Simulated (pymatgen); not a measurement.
# X-ray and neutron powder patterns of CH₄N₂O

CH₄N₂O (space group P4̄2₁m, No. 113), a = 5.578 Å and c = 4.686 Å. The two patterns below are simulations from the same structure, for X-rays of 0.7293 Å and neutrons of 2.52 Å (without magnetic scattering). The axis Q = 4π sin θ/λ doesn’t depend on the wavelength, so lines of the same planes stand at the same place.

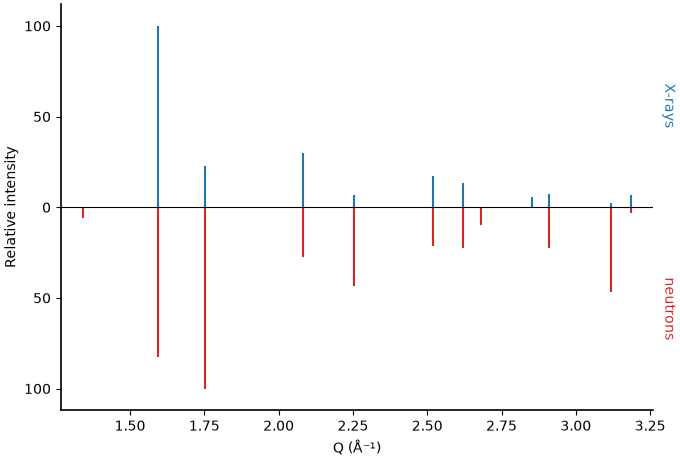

In the range that both cover, (110) (d = 3.944 Å) is the strongest line with X-rays and (101) (d = 3.588 Å) with neutrons. (101) goes from 23 % with X-rays to 100 % with neutrons. X-rays scatter from electrons, so O with 8 of them outweighs H with 1, and the atoms' scattering falls off towards high Q. Neutrons scatter from nuclei, without such a fall-off, and with scattering lengths that have nothing to do with the number of electrons: 5.8 fm for O, 9.4 fm for N, 6.6 fm for C and −3.7 fm for H. The negative sign of H means a phase opposite to that of the other nuclei. The X-ray pattern was computed with the atoms at rest, the neutron pattern with B factors of 1.1 to 1.4 Å². Both patterns are scaled to their strongest line in the range shown; lines under about 2 % are missing.

Measured cost of the runs behind these results (pymatgen, H4CN2O), all on 1 thread of Arm Neoverse V2, shared host:

| run | wall time |
| --- | --- |
| X-ray powder pattern | 1.2 s |
| neutron powder pattern | 1.2 s |
